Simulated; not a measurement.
# Single-point calculation, with input and output: ZrSe3

The run: single-point calculation of ZrSe3 (P2₁/m, 8 atoms in the cell). Method and program: DFT, r2SCAN, dispersion d3bj, plane waves, PAW, no spin polarisation.

The structure derives from an entry of the Crystallography Open Database. Figures and captions count atoms from 1; the log counts them from 0 in places.

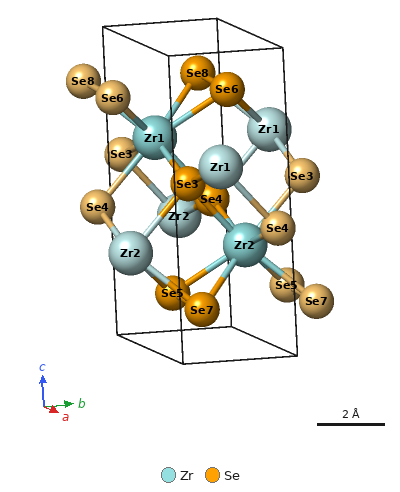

**Figure 1.** The input geometry (ball-and-stick view of the cell of the calculation, seen slightly off an axis; neighbours outside the cell are drawn fainter; atoms are numbered from 1 in the order of the input).

### Input file
```yaml
crystal:
  lattice:
    - [5.3523884722, 0.0, 0.0101037411]
    - [0.0, 3.7237784627, 0.0]
    - [-1.1986417338, 0.0, 9.2626593451]
  atoms:
    - { symbol: Zr, position: [0.285165296, 0.25, 0.6603255152] }
    - { symbol: Zr, position: [0.714834704, 0.75, 0.3396744848] }
    - { symbol: Se, position: [0.7631151359, 0.25, 0.5561538978] }
    - { symbol: Se, position: [0.2368848641, 0.75, 0.4438461022] }
    - { symbol: Se, position: [0.4474721049, 0.25, 0.1710910778] }
    - { symbol: Se, position: [0.5525278951, 0.75, 0.8289089222] }
    - { symbol: Se, position: [0.8913518363, 0.25, 0.1603003305] }
    - { symbol: Se, position: [0.1086481637, 0.75, 0.8396996695] }
kpoints:
  mp_grid: { grid: [8, 10, 4] }
hamiltonian:
  xc: r2scan
  dispersion: d3bj
scf:
  occupations: { method: gaussian, width: 0.02 }
output:
  forces: true
  eigenvalues: true
  stress: true
```

Command:
```bash
dft run input.yaml --threads 2 --pin off --max-ram 5120MiB --backend cpu --events-out ev --progress --plain --runs-dir out
```

### The program's output
```
Warning: the engine holds no damping parameters fitted to this dispersion correction and functional, so the run takes those fitted to r2scan beside the three-body term, which d3bj leaves out (hamiltonian.dispersion, under Limitations)
Engine: dft, aarch64-unknown-linux-gnu
Pseudopotentials: kind: paw
Pseudopotential: Zr, paw, valence charge 12, recommended cutoff 500 eV (meta_gga), Zr.paw
Pseudopotential: Se, paw, valence charge 16, recommended cutoff 500 eV (meta_gga), Se.paw
Functional definition: r2SCAN
  parameter k0 = 0.174
  parameter k1 = 0.065
  parameter a1 = 4.9479
  exchange = r2scan_x(k0 = k0, k1 = k1, a1 = a1)
  correlation = r2scan_c
Crystal: 8 atoms, lattice volume = 184.660 Å³
Basis set: ecut = 500 eV, 4683 PW (Γ), exchange–correlation on 160×120×288 points (64 copies of the dense FFT grid, shifted against one another)
Bands: 72, of which v1, the nominal top of the filled ones, is band 60 counted from 1 (59 counted from 0)
Symmetry: 4 space group operations
Space group: P21/m (ITA 11), of the structure as read, at distance tolerance 5.7e-5 Å
k-points: 108 of 320
Non-local potential: Zr, projectors of the file, l = 0: 3, l = 1: 2, l = 2: 2, l = 3: 2
Non-local potential: Se, projectors of the file, l = 0: 2, l = 1: 2, l = 2: 3, l = 3: 1
PAW form: soft (Blöchl's): semilocal exchange-correlation on the pseudo side does not see the compensation charge
PAW frozen core: Zr, regenerated for the run's functional (the file was generated under x = pbe(κ = 0.804, μ = 0.2195149727645171), c = pbe(β = 0.06672455060314922))
PAW frozen core: Se, regenerated for the run's functional (the file was generated under x = pbe(κ = 0.804, μ = 0.2195149727645171), c = pbe(β = 0.06672455060314922))
PAW one-centre angular grid: Zr, 590 points (default); XC on 160 Gauss nodes
PAW one-centre angular grid: Se, 590 points (default); XC on 160 Gauss nodes
Initial density: superposition of atomic densities (neutral atoms: chi_scale 0, normalization atom), corrected by the library's trained network
Initial wavefunctions: pseudopotential atomic-orbital guess
Functional: x = r2scan, c = r2scan; τ floored in thin density (d = 2e-4 eV/Å³)
SCF iter   1: F=—  HF=-41270.038261 eV  |F-HF|=—  |Δ(HF+E_count)|=         —  Δρ=9.63e-3  dr2=3.23e-1  dr2_τ=4.85e-2  ethr=1.77e-3  ⟨swp⟩=6.1  Hψ=26492  notcnv=0  defer=55
preconditioner: auto → Resta (q_TF=auto, 2.539 Å⁻¹)  ε∞=4.9  [insulator: Δε(μ)=0.257 eV  Ē_g=9.233 eV  σ=0.020 eV  W_gap=1.00  n_scr=50 (ndim 8)  ℏωp=18.1 eV  f_vac=0.036  D(μ)=0.00/eV (n_scr^D=0)  ε∞_Penn≈4.9]
SCF iter   2: F=—  HF=-41270.120416 eV  |F-HF|=—  |Δ(HF+E_count)|=   8.22e-2  Δρ=4.05e-3  dr2=2.95e-2  dr2_τ=6.19e-3  ethr=2.69e-4  ⟨swp⟩=2.9  Hψ=12380  notcnv=0  defer=553
SCF iter   3: F=—  HF=-41270.125001 eV  |F-HF|=—  |Δ(HF+E_count)|=   4.58e-3  Δρ=1.85e-3  dr2=4.47e-3  dr2_τ=1.86e-4  ethr=2.45e-5  ⟨swp⟩=2.1  Hψ=14361  notcnv=0  defer=229
automatic band count: iteration 3 solves 69 bands in place of 72: the levels show a gap, and the empty bands left out lie too high to hold charge; the band table lists the bands solved (type scf.n_extra_bands for more)
SCF iter   4: F=—  HF=-41270.126887 eV  |F-HF|=—  |Δ(HF+E_count)|=   1.89e-3  Δρ=4.77e-4  dr2=3.19e-4  dr2_τ=2.19e-5  ethr=3.72e-6  ⟨swp⟩=2.0  Hψ=10354  notcnv=0  defer=229
SCF iter   5: F=—  HF=-41270.127079 eV  |F-HF|=—  |Δ(HF+E_count)|=   1.92e-4  Δρ=1.17e-4  dr2=2.63e-5  dr2_τ=8.67e-7  ethr=2.66e-7  ⟨swp⟩=2.0  Hψ=13489  notcnv=0  defer=229
SCF iter   6: F=—  HF=-41270.127180 eV  |F-HF|=—  |Δ(HF+E_count)|=   1.01e-4  Δρ=4.14e-5  dr2=2.77e-6  dr2_τ=1.02e-7  ethr=2.19e-8  ⟨swp⟩=2.0  Hψ=13505  notcnv=0  defer=229
SCF iter   7: F=—  HF=-41270.127182 eV  |F-HF|=—  |Δ(HF+E_count)|=   2.27e-6  Δρ=1.22e-5  dr2=5.25e-7  dr2_τ=2.41e-8  ethr=2.31e-9  ⟨swp⟩=2.0  Hψ=13700  notcnv=0  defer=229
SCF iter   8: F=-41270.127182 eV  HF=-41270.127182 eV  |F-HF|=1.80e-8  |Δ(HF+E_count)|=   8.72e-8  Δρ=5.14e-6  dr2=5.16e-8  dr2_τ=2.09e-9  ethr=8.33e-11  ⟨swp⟩=8.0  Hψ=29619  notcnv=0
SCF 1 converged in 8 iterations: F = -41270.127182 eV  dr2 = 5.16e-8
  greatest PAW one-centre occupation: 1.000 electrons in one spin orbital (limit 2), on the Se atom at site 5 (counted from 0), in its partial waves of l = 2
SCF converged after 8 iterations
Free energy (F): -41270.127182 eV
Harris-Foulkes:  -41270.127182 eV  (|F-HF|=1.80e-8)
Internal energy: -41270.127182 eV  (E = F + TS)
E sigma→0 (E₀):  -41270.127182 eV
Fermi energy:    9.980302 eV
--- Per-component energies (eV) ---
  E_band       = -2504.134857
  E_kinetic    = 1381.215200
  E_local      = -15854.182985  (includes V_loc(G=0)·N_el)
  E_nonlocal   = -3415.242176
  E_hartree    = 7654.638955
  E_xc         = -905.722969
  E_vxc        = -1061.727046  (∫ρ·V_xc dr)
  E_paw        = -17490.775773  (= ΣΔE_a)
  E_vpaw       = 1081.120582  (= ΣTr[D̂ρ^β])
  E_aug_tail   = -0.001225  (compensation charges beyond the density's cutoff)
  E_vtau       = 55.403568  (kinetic-family band-sum trace: ∫τ·v_τ [+ j·A + Jᵃ·Aᵃ] dr)
  E_ewald      = -12627.568876
  E_disp       = -1.569228  (pairwise vdW)
  E_core_change = -10.918105  (= ΣΔE_core)
  E_smearing   = -0.000000  (= −TS)
  E_closure    = 0.000000  (closes the sum)
  Σ components = -41270.127182   (vs F -41270.127182, Δ=0.00e0)
--- Forces (eV/Å), atoms counted from 1 ---
  atom   1  Zr    -0.00061324    -0.00000000    -0.05167435
  atom   2  Zr     0.00061324     0.00000000     0.05167435
  atom   3  Se     0.00732439    -0.00000000    -0.13389507
  atom   4  Se    -0.00732439     0.00000000     0.13389507
  atom   5  Se     0.41232970    -0.00000000    -0.02181241
  atom   6  Se    -0.41232970     0.00000000     0.02181241
  atom   7  Se    -0.41056083     0.00000000     0.01472655
  atom   8  Se     0.41056083    -0.00000000    -0.01472655
  max |Σ_I F_I| component: 0.00e0 eV/Å
--- Stress (GPa, compression-positive) ---
        0.226347      -0.000000      -0.001199
       -0.000000       1.601717       0.000000
       -0.001199       0.000000       0.915142
  P = ⅓ Tr σ = 0.9144 GPa (9.144 kbar)
--- Band table (eV; the first three rows and the last of 108) ---
  k-point 0: bands = ["-40.9845", "-40.9835", "-38.8632", "-38.8632", "-38.7762", "-38.7761", "-38.7660", "-38.7660", "-38.7620", "-38.7618", "-38.7284", "-38.7283", "-38.7226", "-38.7225", "-38.5631", "-38.5628", "-38.5587", "-38.5587", "-38.5302", "-38.5300", "-38.5264", "-38.5264", "-37.8040", "-37.8027", "-37.8004", "-37.8001", "-37.7902", "-37.7899", "-37.7871", "-37.7842", "-37.7814", "-37.7808", "-18.4010", "-18.3706", "-18.2946", "-18.2882", "-18.2483", "-18.2310", "-5.6294", "-5.2085", "-3.6085", "-2.4976", "-1.6486", "-1.6187", "3.5323", "3.9156", "5.1419", "5.1526", "5.3293", "6.5930", "6.8029", "7.1777", "7.7525", "8.6573", "8.9024", "9.1111", "9.1189", "9.2135", "9.6341", "9.9015", "10.8142", "11.2068", "12.8569", "13.0847", "13.1630", "13.4800", "13.4827", "13.6498", "13.7381"]
  k-point 1: bands = ["-40.9845", "-40.9835", "-38.8632", "-38.8632", "-38.7762", "-38.7761", "-38.7660", "-38.7660", "-38.7620", "-38.7618", "-38.7284", "-38.7283", "-38.7226", "-38.7225", "-38.5631", "-38.5628", "-38.5587", "-38.5587", "-38.5302", "-38.5300", "-38.5264", "-38.5264", "-37.8040", "-37.8027", "-37.8004", "-37.8001", "-37.7902", "-37.7899", "-37.7871", "-37.7842", "-37.7814", "-37.7808", "-18.4009", "-18.3707", "-18.2946", "-18.2882", "-18.2483", "-18.2310", "-5.5863", "-5.2712", "-3.5817", "-2.4976", "-1.6492", "-1.6186", "3.5691", "3.8864", "4.5758", "5.1748", "6.0856", "6.5807", "6.7992", "7.1814", "7.7987", "8.6502", "8.7137", "9.0051", "9.1178", "9.2066", "9.6032", "9.8439", "10.7052", "11.3290", "12.8919", "13.0481", "13.1719", "13.3957", "13.4946", "13.6295", "13.7161"]
  k-point 2: bands = ["-40.9845", "-40.9835", "-38.8632", "-38.8632", "-38.7762", "-38.7761", "-38.7660", "-38.7660", "-38.7620", "-38.7618", "-38.7284", "-38.7283", "-38.7226", "-38.7225", "-38.5631", "-38.5628", "-38.5587", "-38.5587", "-38.5302", "-38.5300", "-38.5264", "-38.5264", "-37.8040", "-37.8027", "-37.8004", "-37.8001", "-37.7902", "-37.7899", "-37.7871", "-37.7842", "-37.7814", "-37.7808", "-18.4008", "-18.3708", "-18.2946", "-18.2882", "-18.2484", "-18.2310", "-5.5158", "-5.3605", "-3.5556", "-2.4976", "-1.6498", "-1.6185", "3.6344", "3.8198", "4.3510", "5.1743", "6.5686", "6.6043", "6.7960", "7.2420", "7.8457", "8.2455", "8.6696", "9.0097", "9.1258", "9.1984", "9.5792", "9.7852", "10.6614", "11.3883", "12.9001", "13.0551", "13.1867", "13.3273", "13.4952", "13.6173", "13.6906"]
  k-point 107: bands = ["-40.9766", "-40.9766", "-38.8560", "-38.8560", "-38.7819", "-38.7819", "-38.7645", "-38.7645", "-38.7618", "-38.7618", "-38.7298", "-38.7298", "-38.7244", "-38.7244", "-38.5623", "-38.5623", "-38.5580", "-38.5580", "-38.5298", "-38.5298", "-38.5257", "-38.5257", "-37.8039", "-37.8039", "-37.8001", "-37.8001", "-37.7896", "-37.7896", "-37.7858", "-37.7858", "-37.7803", "-37.7803", "-18.4646", "-18.4646", "-18.3444", "-18.3444", "-18.2246", "-18.2246", "-4.6425", "-4.6425", "-2.7105", "-2.7105", "-2.5026", "-2.5026", "4.5539", "4.5539", "5.8240", "5.8240", "6.0913", "6.0913", "6.8181", "6.8181", "7.1835", "7.1835", "7.5517", "7.5517", "8.1156", "8.1156", "8.3387", "8.3387", "10.3367", "10.3367", "12.6946", "12.6946", "13.0858", "13.0858", "13.5620", "13.5620", "14.2333"]
```

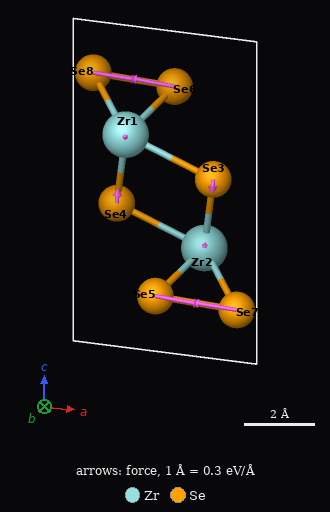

**Figure 2.** Forces on the atoms as pink arrows (ball-and-stick view of the cell of the calculation, along the b axis; atoms are numbered from 1 in the order of the input). The largest act on Se5, Se6, Se7, Se8 (0.41 eV/Å); Se3, Se4 (0.13 eV/Å). The geometry is not a stationary point of this energy.

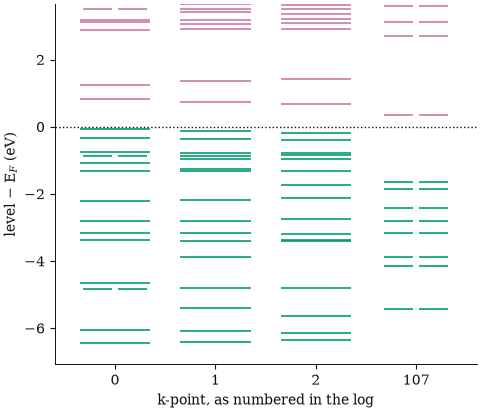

**Figure 3.** Kohn–Sham levels near the Fermi level (dotted) at the few k-points that the log prints; levels within 0.02 eV of each other stand side by side. Among these points the highest filled and lowest empty levels are 0.44 eV apart; the gap on the full mesh, 0.16 eV, has an edge at a point that isn't printed.

### Key numbers

```csv
quantity,value
outcome,converged
space group (tolerance 0.01 Å),P2₁/m (11)
electrons treated,120
free energy,−41270.1272 eV
Fermi energy,9.980 eV
gap on the k-point mesh,0.16 eV
pressure,0.91 GPa
largest force (length of the vector),0.413 eV/Å
hardware,"2 threads of Arm Neoverse V1, 24 GiB of memory available, shared host"
wall time,80 s (CPU time 2.7 min)
peak memory,1.6 GiB
```

### Notes

Settings chosen away from the usual ones: hamiltonian.xc set to r2scan (from pbe); basis.ecutwfc removed. Notes on the run: the dispersion correction has no parameters fitted for this combination and takes those fitted for r2SCAN with other terms.
